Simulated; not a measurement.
**Single-point calculation, with input and output: CH7B3O**

CH7B3O (B3H7(CO)), computed with RKS wB97M-V/def2-TZVP.

The geometry comes from this level: PBE0-D4/def2-SVP.

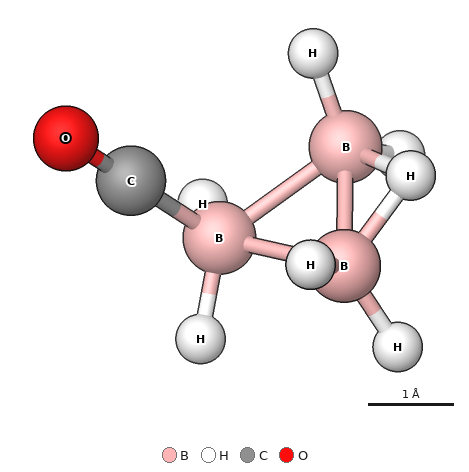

Fig. 1: The input geometry (ball-and-stick view, seen at a tilt). Bond lengths as drawn: B–B 1.76 to 1.84 Å, B–C 1.53 Å, B–H 1.21 to 1.33 Å and C–O 1.13 Å.

Input
```yaml
crystal:
  periodic: [false, false, false]
  atoms:
    - {symbol: B, position_ang: [-0.648438, -0.679097, 0.717587]}
    - {symbol: B, position_ang: [-0.640863, 0.982907, 0.132520]}
    - {symbol: H, position_ang: [-1.002288, 0.461934, 1.297744]}
    - {symbol: B, position_ang: [0.308802, -0.284034, -0.800619]}
    - {symbol: C, position_ang: [1.776738, -0.139906, -0.393133]}
    - {symbol: O, position_ang: [2.858357, -0.031088, -0.089860]}
    - {symbol: H, position_ang: [0.147909, -1.450812, -1.105189]}
    - {symbol: H, position_ang: [-1.642960, -1.322807, 0.493244]}
    - {symbol: H, position_ang: [0.153792, -1.127639, 1.509165]}
    - {symbol: H, position_ang: [-1.630092, 1.351934, -0.449617]}
    - {symbol: H, position_ang: [0.167197, 1.822177, 0.470568]}
    - {symbol: H, position_ang: [0.151846, 0.416421, -1.782410]}
basis:
  gaussian: {orbitals: def2-TZVP, initial_orbitals: start.molden}
hamiltonian: {xc: {name: wB97M-V}}
scf: {omitted_lower_state_checks: [starts]}
output: {orbitals: {seedname: orbitals}}
```

Run on 4 threads of Arm Neoverse V2, 23 GiB of memory available, shared host.

Launch command:
```bash
dft run in.yaml --threads 4 --pin off --events-out ev --progress --plain --max-ram 3916MiB
```

The program's output
```
Functional definition: wB97M-V
  name "wB97M-V"
  cite "Mardirossian & Head-Gordon, J. Chem. Phys. 144, 214110 (2016) doi:10.1063/1.4952647"
  cite "Becke, J. Chem. Phys. 107, 8554 (1997) doi:10.1063/1.475007"
  cite "Vydrov & Van Voorhis, J. Chem. Phys. 133, 244103 (2010) doi:10.1063/1.3521275"
  # Of w^i u^j: cxij and so on, Table III.
  parameter omega = 0.3/bohr
  parameter cx = 0.15
  parameter cx01 = 1.007
  parameter cx10 = 0.259
  parameter css00 = 0.443
  parameter css04 = -1.437
  parameter css10 = -4.535
  parameter css20 = -3.390
  parameter css43 = 4.278
  parameter cos00 = 1.000
  parameter cos10 = 1.358
  parameter cos20 = 2.924
  parameter cos21 = -8.812
  parameter cos60 = -1.390
  parameter cos61 = 9.142
  parameter b = 6.0
  parameter c = 0.01
  gx(w, u) = 1 - cx + cx01*u + cx10*w
  gss(w, u) = css00 + css04*u^4 + css10*w + css20*w^2 + css43*w^4*u^3
  gos(w, u) = cos00 + cos10*w + (cos20 + cos21*u)*w^2 + (cos60 + cos61*u)*w^6
  exchange = spin_sum(e_x_unif_sr(omega)*gx(b97_w, b97_u_x)) + cx*exact_x_sr(omega) + exact_x_lr(omega)
  correlation = spin_sum(e_c_pw_mod_same_spin*gss(b97_w, b97_u_same))
      + integral(e_c_pw_mod_opposite_spin*gos(b97_w_opposite, b97_u_opposite)) + vv10(b, c)
these checks for a lower state are left out or cut short: starts
1146 factors; their error is unknown
351 factors; integrals over basis functions are off by at most 8.7e-6 eV
mean field evaluation 1: about -5225.3220 eV, gradient 1.0e1 eV
mean field evaluation 2: about -5225.4222 eV, gradient 1.4e-1 eV
mean field evaluation 4: about -5225.4276 eV, gradient 5.8e-4 eV
mean field -5225.42762292 eV, -192.0309232203 hartree, gradient 1.3e-5 eV, S^2 0.000000; 0 other end points of the search recorded, 0 dependent functions left out
reference -5225.42767953 eV, -192.0309253008 hartree; 18, 18 occupied and 179, 179 virtual orbitals, 1146 factors
Total energy: -5225.42767953 eV, -192.0309253008 hartree
Checks for a lower state left out: starts
```

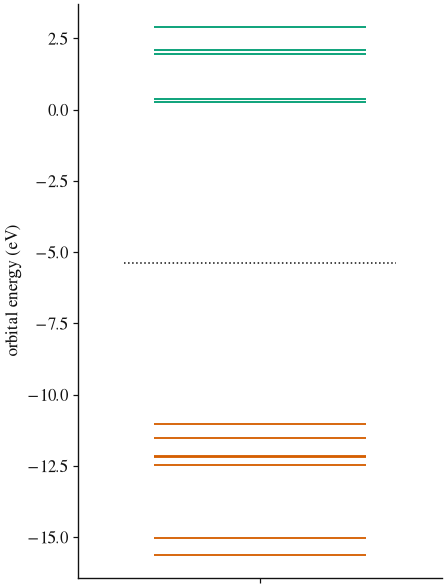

Fig. 2: Orbital energies near the frontier; the dotted line parts filled from empty levels, and levels within 0.02 eV of each other stand side by side. Highest filled −11.04 eV, lowest empty 0.27 eV, 11.31 eV apart.

Results in brief

- outcome: converged
- total energy: −5225.4277 eV
- SCF solution under orbital rotations: stable
- HOMO: −11.04 eV
- LUMO: 0.27 eV
- wall time: 4.6 s (CPU time 17 s)
- peak memory: 0.5 GiB
